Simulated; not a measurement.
Read the following structure.

```
CELL_PARAMETERS angstrom
3.90696 0.00000 0.00000
0.00000 3.90696 0.00000
0.00000 0.00000 10.65140
ATOMIC_POSITIONS crystal
Y 0.50000 0.50000 0.49764
Mn 0.00000 0.50000 0.25405
Mn 0.50000 0.00000 0.25405
Si 0.00000 0.00000 0.37769
Ge 0.50000 0.50000 0.11657
Y 0.00000 0.00000 0.99764
Mn 0.50000 0.00000 0.75405
Mn 0.00000 0.50000 0.75405
Si 0.50000 0.50000 0.87769
Ge 0.00000 0.00000 0.61657
```

> Before looking at a picture, describe the arrangement of atoms.

The formula is YMn2SiGe. The atoms follow space group I4mm (No. 107); the Bravais lattice is body-centred tetragonal. Atoms per cell: 10 (2 Y, 4 Mn, 2 Si, 2 Ge). The Y atoms are each bonded to four Si and four Ge (3.04 Å to Si, 3.04 Å to Ge). Each Mn has two Si and two Ge in a tetrahedral arrangement (2.36 Å to Si, 2.44 Å to Ge). Each Si has four Y, four Mn and one Ge (3.04 Å to Y, 2.36 Å to Mn, 2.54 Å to Ge). Around each Ge lie four Mn, four Y and one Si (2.44 Å to Mn, 3.04 Å to Y, 2.54 Å to Si). Not all metal-metal contacts are counted. The bonds build a three-dimensional framework.

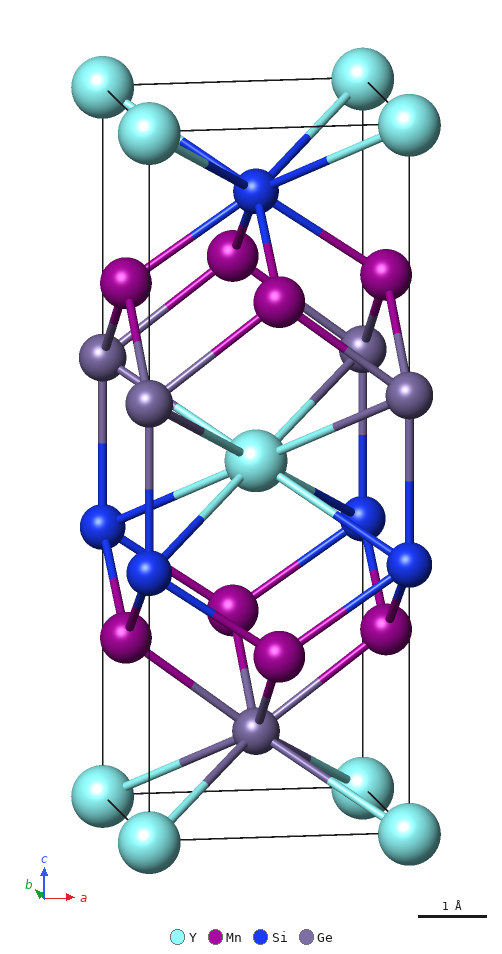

Ball-and-stick drawing of the structure, looking slightly off an axis. The parallelepiped is the conventional unit cell.

The initial geometry was a structure listed in the Materials Project. Earlier steps of the study may have refined or changed the cell and positions. It was set up as input for a calculation with the program.

Run time: the PBEsol cell relaxation behind this (5 atoms in its input) was stopped at its time limit after 9.8 min of wall time on one thread of Arm Neoverse V1, with a peak memory of 1 GiB. Command: `dft run input.yaml --threads 1 --pin off --max-ram 2560MiB --backend cpu --events-out ev --progress --plain --runs-dir out`. The host was shared, and the program was a development build.
